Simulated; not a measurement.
# CH5AlBP: one molecule under many settings, part 2 of 2

Gaussian basis; the settings change from run to run.

**7. PBE-QIDH/def2-TZVPD**

Options: atoms shaken by 0.08 Å, relativity set to none, high accuracy.

in.yaml reads:

```yaml
crystal:
  periodic: [false, false, false]
  atoms:
    - {symbol: P, position_ang: [-0.899514, 2.194919, -1.077236]}
    - {symbol: Al, position_ang: [0.504268, 0.230973, -0.686624]}
    - {symbol: B, position_ang: [1.153071, -1.212771, 0.160769]}
    - {symbol: C, position_ang: [0.159210, -0.885651, 1.047095]}
    - {symbol: H, position_ang: [-0.212436, 2.381197, -2.201237]}
    - {symbol: H, position_ang: [-1.799923, 1.343904, -1.308633]}
    - {symbol: H, position_ang: [1.845595, -2.391384, 0.253951]}
    - {symbol: H, position_ang: [-0.409215, -0.024269, 1.085792]}
    - {symbol: H, position_ang: [-0.402519, -1.520875, 1.910619]}
basis:
  gaussian: {orbitals: def2-TZVPD}
hamiltonian: {xc: {name: PBE-QIDH}, pseudopotentials: {relativity: none}}
accuracy: high
output: {forces: true}
```

The run is started by

```bash
$ dft run in.yaml --threads 2 --pin off --events-out ev --progress --plain --max-ram 4352MiB
```

The log of the run, cut to the lines that bear on the results:

```text
Functional definition: PBE-QIDH
  name "PBE-QIDH"
  cite "Brémond, Sancho-García, Pérez-Jiménez & Adamo, J. Chem. Phys. 141, 031101 (2014) doi:10.1063/1.4890314"
  cite "Perdew, Burke & Ernzerhof, Phys. Rev. Lett. 77, 3865 (1996) doi:10.1103/PhysRevLett.77.3865"
[...]
3393 factors; integrals over basis functions are off by at most 3.7e-9 eV
[...]
mean field -17658.75511645 eV, -648.9472809955 hartree, gradient 2.4e-8 eV, S^2 0.000000; 0 other end points of the search recorded, 0 dependent functions left out
12 core orbitals not correlated: weight in the atoms' cores, before any rotation towards them, 1.000 or more for the frozen orbitals, at most 0.000 for the correlated occupied ones
reference -17658.75511798 eV, -648.9472810516 hartree; 10, 10 occupied and 183, 183 virtual orbitals, 3393 factors
second order -15.47364697 eV of doubles, -0.00000000 eV of singles
[...]
Total energy: -17663.91300030 eV, -649.1368297308 hartree
Atom 0 at    -0.899514     2.194919    -1.077236 Å, force     3.578576     2.130567     4.044181 eV/Å
Atom 1 at     0.504268     0.230973    -0.686624 Å, force    -1.784244     3.690573    -1.166312 eV/Å
Atom 2 at     1.153071    -1.212771     0.160769 Å, force     5.715774    -6.969925    -0.179402 eV/Å
Atom 3 at     0.159210    -0.885651     1.047095 Å, force    -3.402275    -2.216339     3.972708 eV/Å
Atom 4 at    -0.212436     2.381197    -2.201237 Å, force     0.441113     0.016627    -2.335274 eV/Å
Atom 5 at    -1.799923     1.343904    -1.308633 Å, force    -3.518659    -3.070460    -1.838332 eV/Å
Atom 6 at     1.845595    -2.391384     0.253951 Å, force    -1.358331     2.590925    -0.491000 eV/Å
Atom 7 at    -0.409215    -0.024269     1.085792 Å, force    -1.532637     2.650793    -0.003016 eV/Å
Atom 8 at    -0.402519    -1.520875     1.910619 Å, force     1.860683     1.177238    -2.003554 eV/Å
Dipole moment:    -0.304692     0.337233    -0.349957 e Å
```

It took 78 s on 2 threads of Intel Xeon Platinum 8175M at 2.50GHz, shared host; peak memory 1.1 GiB.

Largest force 9.016 eV/Å, dipole 2.76 D.

**8. wPBEh/def2-SVP**

Set apart from the defaults: charge +1, multiplicity 2, atoms shaken by 0.15 Å, density fitting with cc-pVTZ-jkfit.

in.yaml reads:

```yaml
crystal:
  periodic: [false, false, false]
  atoms:
    - {symbol: P, position_ang: [-0.594799, 2.047036, -0.951360]}
    - {symbol: Al, position_ang: [0.642668, 0.132149, -0.595942]}
    - {symbol: B, position_ang: [1.404057, -1.215784, 0.298285]}
    - {symbol: C, position_ang: [0.201711, -0.981828, 1.200387]}
    - {symbol: H, position_ang: [0.012789, 2.341097, -2.221371]}
    - {symbol: H, position_ang: [-1.732906, 1.192971, -1.374081]}
    - {symbol: H, position_ang: [1.981641, -2.344103, 0.324154]}
    - {symbol: H, position_ang: [-0.582740, 0.067059, 0.903808]}
    - {symbol: H, position_ang: [0.037851, -1.687301, 1.809081]}
basis:
  gaussian: {orbitals: def2-SVP, fitting: {mean_field: cc-pVTZ-jkfit}}
total_charge: 1
magnetization: {spin_polarized: true, initial_magnetization: 1}
hamiltonian: {xc: {name: wPBEh}}
output: {forces: true}
```

Same command.

The log of the run, cut to the lines that bear on the results:

```text
Functional definition: wPBEh
  name "wPBEh"
  cite "Heyd, Scuseria & Ernzerhof, J. Chem. Phys. 118, 8207 (2003) doi:10.1063/1.1564060"
  cite "Krukau, Vydrov, Izmaylov & Scuseria, J. Chem. Phys. 125, 224106 (2006) doi:10.1063/1.2404663"
  cite "Heyd & Scuseria, J. Chem. Phys. 120, 7274 (2004) doi:10.1063/1.1668634"
  cite "Ernzerhof & Perdew, J. Chem. Phys. 109, 3313 (1998) doi:10.1063/1.476928"
  cite "Perdew, Burke & Ernzerhof, Phys. Rev. Lett. 77, 3865 (1996) doi:10.1103/PhysRevLett.77.3865"
  parent pbe
[...]
550 factors; integrals over basis functions are off by at most 1.4e-1 eV
550 factors; integrals over basis functions are off by at most 1.8e-7 eV
[...]
mean field -17653.98136784 eV, -648.7718489698 hartree, gradient 5.1e-7 eV, S^2 0.767921; 3 other end points of the search recorded, 0 dependent functions left out
[...]
reference -17653.98140425 eV, -648.7718503079 hartree; 22, 21 occupied and 67, 68 virtual orbitals, 550 factors
Total energy: -17653.98140425 eV, -648.7718503079 hartree
Atom 0 at    -0.594799     2.047036    -0.951360 Å, force    -0.376469    -0.157238    -0.135730 eV/Å
Atom 1 at     0.642668     0.132149    -0.595942 Å, force    -2.704385     3.393204    -2.216684 eV/Å
Atom 2 at     1.404057    -1.215784     0.298285 Å, force     2.085678    -6.331505     3.420731 eV/Å
Atom 3 at     0.201711    -0.981828     1.200387 Å, force     1.518916    10.178329    -8.235859 eV/Å
Atom 4 at     0.012789     2.341097    -2.221371 Å, force    -0.330807    -0.175614     0.023261 eV/Å
Atom 5 at    -1.732906     1.192971    -1.374081 Å, force     0.827817     0.540344    -0.086747 eV/Å
Atom 6 at     1.981641    -2.344103     0.324154 Å, force     0.004011     1.745394    -0.094312 eV/Å
Atom 7 at    -0.582740     0.067059     0.903808 Å, force     1.564889    -3.083194     2.087399 eV/Å
Atom 8 at     0.037851    -1.687301     1.809081 Å, force    -2.589649    -6.109719     5.237941 eV/Å
Dipole moment:     0.098978    -0.237592    -0.166965 e Å
```

Run time: 14 s. Hardware: 2 threads of Intel Xeon Platinum 8175M at 2.50GHz, shared host; peak memory 0.28 GiB.

Largest force 13.181 eV/Å, ⟨S²⟩ 0.768.

**9. wB97M-V/x2c-TZVPPall**

Set apart from the defaults: high accuracy.

in.yaml reads:

```yaml
crystal:
  periodic: [false, false, false]
  atoms:
    - {symbol: P, position_ang: [-0.803733, 2.145315, -0.895395]}
    - {symbol: Al, position_ang: [0.516119, 0.248895, -0.553564]}
    - {symbol: B, position_ang: [1.220662, -1.357477, 0.324125]}
    - {symbol: C, position_ang: [0.110396, -0.934141, 1.173879]}
    - {symbol: H, position_ang: [-0.254294, 2.321771, -2.196164]}
    - {symbol: H, position_ang: [-1.866517, 1.325133, -1.371956]}
    - {symbol: H, position_ang: [1.925373, -2.308956, 0.335225]}
    - {symbol: H, position_ang: [-0.494641, -0.000462, 1.129967]}
    - {symbol: H, position_ang: [-0.264966, -1.486481, 2.036684]}
basis:
  gaussian: {orbitals: x2c-TZVPPall}
hamiltonian: {xc: {name: wB97M-V}}
accuracy: high
output: {forces: true}
```

Same command.

The log of the run, cut to the lines that bear on the results:

```text
Functional definition: wB97M-V
  name "wB97M-V"
  cite "Mardirossian & Head-Gordon, J. Chem. Phys. 144, 214110 (2016) doi:10.1063/1.4952647"
  cite "Becke, J. Chem. Phys. 107, 8554 (1997) doi:10.1063/1.475007"
  cite "Vydrov & Van Voorhis, J. Chem. Phys. 133, 244103 (2010) doi:10.1063/1.3521275"
  # Of w^i u^j: cxij and so on, Table III.
[...]
  gx(w, u) = 1 - cx + cx01*u + cx10*w
  gss(w, u) = css00 + css04*u^4 + css10*w + css20*w^2 + css43*w^4*u^3
  gos(w, u) = cos00 + cos10*w + (cos20 + cos21*u)*w^2 + (cos60 + cos61*u)*w^6
[...]
      + integral(e_c_pw_mod_opposite_spin*gos(b97_w_opposite, b97_u_opposite)) + vv10(b, c)
3735 factors; integrals over basis functions are off by at most 2.4e-8 eV
535 factors; integrals over basis functions are off by at most 1.9e-9 eV
[...]
Total energy: -17712.54104974 eV, -650.9238775865 hartree
Relativity: scalar
Atom 0 at    -0.803733     2.145315    -0.895395 Å, force    -0.013420    -0.063333    -0.139257 eV/Å
Atom 1 at     0.516119     0.248895    -0.553564 Å, force     0.010338     0.007764    -0.019027 eV/Å
Atom 2 at     1.220662    -1.357477     0.324125 Å, force    -0.020134     0.010467    -0.019040 eV/Å
Atom 3 at     0.110396    -0.934141     1.173879 Å, force    -0.062953    -0.051983     0.120019 eV/Å
Atom 4 at    -0.254294     2.321771    -2.196164 Å, force    -0.050408    -0.029577     0.106955 eV/Å
Atom 5 at    -1.866517     1.325133    -1.371956 Å, force     0.108169     0.056194     0.036794 eV/Å
Atom 6 at     1.925373    -2.308956     0.335225 Å, force    -0.096422     0.115190     0.014008 eV/Å
Atom 7 at    -0.494641    -0.000462     1.129967 Å, force     0.065996    -0.100831    -0.001823 eV/Å
Atom 8 at    -0.264966    -1.486481     2.036684 Å, force     0.058833     0.056110    -0.098629 eV/Å
Dipole moment:    -0.198068     0.296317    -0.242303 e Å
```

Wall time 98 s (2 threads of Intel Xeon Platinum 8175M at 2.50GHz, shared host); peak memory 1.7 GiB.

Largest force 0.154 eV/Å, dipole 2.07 D.

**10. revPBE/x2c-TZVPPall**

Options: D3(BJ) dispersion, the search for lower states set to light.

in.yaml, as its differences from that of step 9:

```diff
@@ -14,4 +14,4 @@
   gaussian: {orbitals: x2c-TZVPPall}
-hamiltonian: {xc: {name: wB97M-V}}
-accuracy: high
+hamiltonian: {xc: {name: revPBE}, dispersion: d3bj}
+scf: {lower_state_search: light}
 output: {forces: true}
```

Launched as before.

The log of the run, cut to the lines that bear on the results:

```text
Functional definition: revPBE
  name "revPBE"
  cite "Zhang & Yang, Phys. Rev. Lett. 80, 890 (1998) doi:10.1103/PhysRevLett.80.890"
  cite "Perdew, Burke & Ernzerhof, Phys. Rev. Lett. 77, 3865 (1996) doi:10.1103/PhysRevLett.77.3865"
[...]
1206 factors; their error is unknown
[...]
mean field -17711.65236764 eV, -650.8912191216 hartree, gradient 2.7e-5 eV, S^2 0.000000; 0 other end points of the search recorded, 0 dependent functions left out
[...]
reference -17711.65242364 eV, -650.8912211795 hartree; 22, 22 occupied and 194, 194 virtual orbitals, 1206 factors
Total energy: -17712.09262882 eV, -650.9073984215 hartree
Relativity: scalar
Atom 0 at    -0.803733     2.145315    -0.895395 Å, force    -0.075537     0.322137     0.290076 eV/Å
Atom 1 at     0.516119     0.248895    -0.553564 Å, force     0.150384     0.064124    -0.286453 eV/Å
Atom 2 at     1.220662    -1.357477     0.324125 Å, force     0.268201    -0.178892    -0.101875 eV/Å
Atom 3 at     0.110396    -0.934141     1.173879 Å, force    -0.128317    -0.011763     0.166699 eV/Å
Atom 4 at    -0.254294     2.321771    -2.196164 Å, force     0.077837     0.004580    -0.205288 eV/Å
Atom 5 at    -1.866517     1.325133    -1.371956 Å, force    -0.150786    -0.127057    -0.089233 eV/Å
Atom 6 at     1.925373    -2.308956     0.335225 Å, force     0.100912    -0.117837    -0.013287 eV/Å
Atom 7 at    -0.494641    -0.000462     1.129967 Å, force    -0.152809     0.169897     0.035296 eV/Å
Atom 8 at    -0.264966    -1.486481     2.036684 Å, force    -0.089886    -0.125192     0.204064 eV/Å
Dipole moment:    -0.224781     0.269906    -0.194772 e Å
```

It took 4.2 s on 2 threads of Intel Xeon Platinum 8175M at 2.50GHz, shared host; peak memory 0.27 GiB.

Largest force 0.440 eV/Å, dipole 1.93 D.

**11. The runs in one table**

```
               level  charge  multiplicity  geometry  functions  energy (eV)     time
        SPW92/6-31G*       0             1   relaxed         78   -17596.418    0.9 s
 B2GP-PLYP/def2-SVPD       0             1   relaxed        128   -17660.888     11 s
      BHLYP/def2-SVP       0             1    shaken         89   -17659.056    2.6 s
 B2PLYP/x2c-TZVPPall      -1             2   relaxed        216   -17706.103  3.1 min
      revPBE0/6-31G*       0             1    shaken         78   -17667.628    2.6 s
 PBE-QIDH/def2-TZVPD       0             1    shaken        205   -17663.913     78 s
      wPBEh/def2-SVP       1             2    shaken         89   -17653.981     14 s
wB97M-V/x2c-TZVPPall       0             1   relaxed        216   -17712.541     98 s
 revPBE/x2c-TZVPPall       0             1   relaxed        216   -17712.093    4.2 s
```

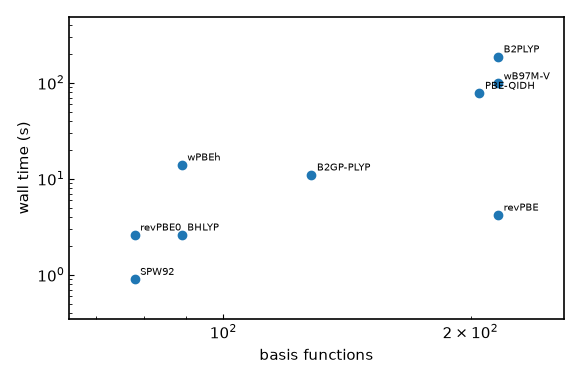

Wall time against the number of basis functions (shared host).

**12. Summary of results**

What follows sums up all 2 parts.

| quantity | value |
| --- | --- |
| runs | 9 |
| quickest | SPW92/6-31G*, 0.9 s |
| slowest | B2PLYP/x2c-TZVPPall, 3.1 min |
| spread of total energies, same state and geometry | 116.1 eV |
| dipole, same state and geometry | 1.93 to 2.07 D |

What this shows: Run time spans a factor of 208, from SPW92/6-31G* to B2PLYP/x2c-TZVPPall. The jobs differ in tasks and options as well as level. The totals spread over 116 eV; they can't be compared across methods or bases. Some of these runs are scalar-relativistic and others not, which shifts the totals of all-electron atoms past neon by eV; core potentials, where a basis has them, take the core out of the total altogether. At the PBE0-D4/def2-TZVP geometry and in the same state, runs without warnings or point charges leave forces up to 0.44 eV/Å (revPBE/x2c-TZVPPall), against 60.5 eV/Å where the atoms were moved. At that geometry and state the dipole changes by 7 % between the lowest and highest value.
